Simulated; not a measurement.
# Si₂H₄ (triplet): inputs that go wrong at distance Si1–H5 along a hydrogen transfer = 1.809 Å

2 inputs are run for Si₂H₄ (triplet) as typed; the log has to tell whether the result can be used and what must change.

Method: the settings change from run to run; program: unnamed code, Gaussian basis.

7 further runs of the same task are left out: 2 for a mislabelled method, 3 that didn't finish, 2 set aside as unsound or not needed.

## Step 1: What is computed

The geometry derives from fragments relaxed apart (PBE0/def2-TZVP) and kept rigid, so it is no stationary point. A hydrogen atom is moved between rigid fragments.

6 atoms, charge 0, spin multiplicity 3.

Atoms are counted from 1 here; the program's logs count them from 0.

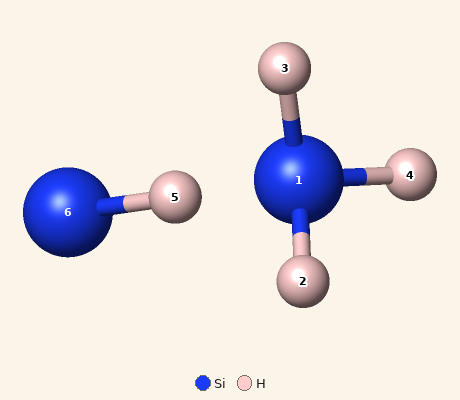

The geometry (silicon blue, hydrogen pink); atoms are numbered from 1 in the order of the file.

## Step 2: Input 1

in.yaml reads:

```yaml
crystal:
  periodic: [false, false, false]
  atoms:
    - {symbol: Si, position_ang: [-1.581786, 0.000000, 0.000000]}
    - {symbol: H, position_ang: [-2.076658, 1.399708, 0.000000]}
    - {symbol: H, position_ang: [-2.076657, -0.699854, 1.212183]}
    - {symbol: H, position_ang: [-2.076658, -0.699854, -1.212182]}
    - {symbol: H, position_ang: [0.227214, 0.000000, 0.000000]}
    - {symbol: Si, position_ang: [1.797214, 0.000000, 0.000000]}
basis:
  gaussian: {orbitals: aug-cc-pVDZ}
magnetization: {spin_polarized: false, initial_magnetization: 2}
correlation: {method: ccsd_t, frozen_orbitals: {Si: 9}}
output: {forces: true}
```

Started as:

```
> dft run in.yaml --threads 1 --pin off --events-out ev --progress --plain --max-ram 2393MiB
```

Log:

```text
Functional definition: HF
  name "HF"
  cite "Fock, Z. Phys. 61, 126 (1930) doi:10.1007/BF01340294"
  parent pbe
  exchange = exact_x
  correlation = 0
Error: "frozen_orbitals" has no count for H
```

Run time: 0.03 s. Hardware: 1 thread of Arm Neoverse V2, shared host.

**Diagnosis.** The run was refused. The frozen-orbital counts are incomplete or too large. Fix: leave frozen_orbitals out, or give each element a count that its core has.

## Step 3: Input 2

in.yaml reads:

```yaml
crystal:
  periodic: [false, false, false]
  atoms:
    - {symbol: Si, position_ang: [-1.581786, 0.000000, 0.000000]}
    - {symbol: H, position_ang: [-2.076658, 1.399708, 0.000000]}
    - {symbol: H, position_ang: [-2.076657, -0.699854, 1.212183]}
    - {symbol: H, position_ang: [-2.076658, -0.699854, -1.212182]}
    - {symbol: H, position_ang: [0.227214, 0.000000, 0.000000]}
    - {symbol: Si, position_ang: [1.797214, 0.000000, 0.000000]}
basis:
  gaussian: {orbitals: cc-pVDZ}
magnetization: {spin_polarized: true, initial_magnetization: 6}
hamiltonian: {xc: hf}
scf: {lower_state_search: off}
output: {orbitals: {seedname: orbitals}}
```

Same command.

Log, shortened:

```text
Functional definition: HF
  name "HF"
  cite "Fock, Z. Phys. 61, 126 (1930) doi:10.1007/BF01340294"
  parent pbe
[...]
540 factors; integrals over basis functions are off by at most 1.3e-3 eV
[...]
a density is far from that of the atoms, so the factors are made again for it
564 factors; integrals over basis functions are off by at most 1.3e-3 eV
mean field -15773.47131941 eV, -579.6643793454 hartree, gradient 2.2e-6 eV, S^2 12.019427; 0 other end points of the search recorded, 0 dependent functions left out
reference -15773.47131941 eV, -579.6643793454 hartree; 19, 13 occupied and 37, 43 virtual orbitals, 564 factors
Total energy: -15773.47131941 eV, -579.6643793454 hartree
Checks for a lower state left out: stability, starts, cluster_reference, orbital_swaps, neighbouring_geometries, increment
```

Run time: 0.78 s. Hardware: 1 thread of Arm Neoverse V2, shared host.

**Diagnosis.** The run converged, which proves nothing about the input. Far too many unpaired electrons are asked for. Its energy belongs to the state of multiplicity 7, not to the triplet that was meant. Cure: set initial_magnetization to that of the wanted state.

## Step 4: How the runs ended

| input | level | ended | cause | time |
| --- | --- | --- | --- | --- |
| 1 | CCSD(T) on ROHF/aug-cc-pVDZ | refused | the frozen-orbital counts are incomplete or too large | 0.03 s |
| 2 | HF/cc-pVDZ | converged | far too many unpaired electrons are asked for | 0.78 s |

1 refused, 1 converged. The input that converges on a wrong geometry or spin is the dangerous one: no error points at it, so geometry and ⟨S²⟩ have to be checked.
